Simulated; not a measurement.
# Magnetic order in a calculation of Eu

Eu, monoclinic, space group C2/c (No. 15). Collinear spins, LDA+U. Arrows show the moments; their direction in space is only a way to draw them. Thin lines mark a cell that repeats in the calculation.

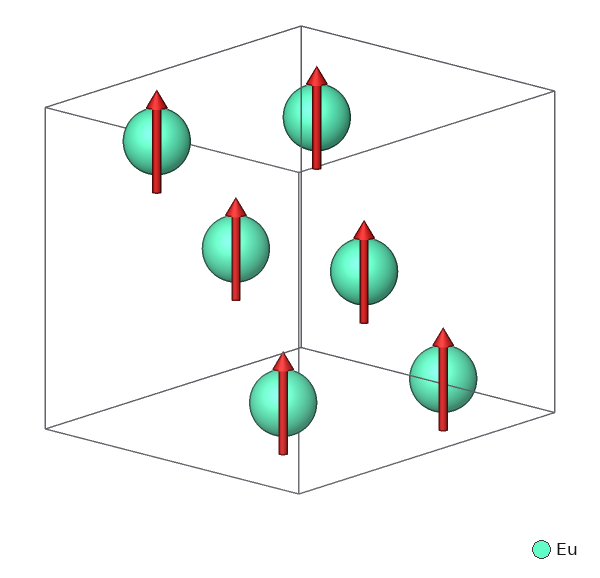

The Eu atoms carry 7.20 μB each, as the program attributes them to the atoms. All Eu moments point the same way: the order is ferromagnetic. One run doesn't tell whether another order has a lower energy.

The underlying crystal structure is not the ambient form of Eu, or its cell was measured under non-ambient conditions.

Cost of the run (SCF, LDA+U, spin-polarised, Eu, 6 atoms, k-mesh 8×8×8, cutoff 420 eV): 6.4 min of wall time on 4 threads of Arm Neoverse V1, shared host.
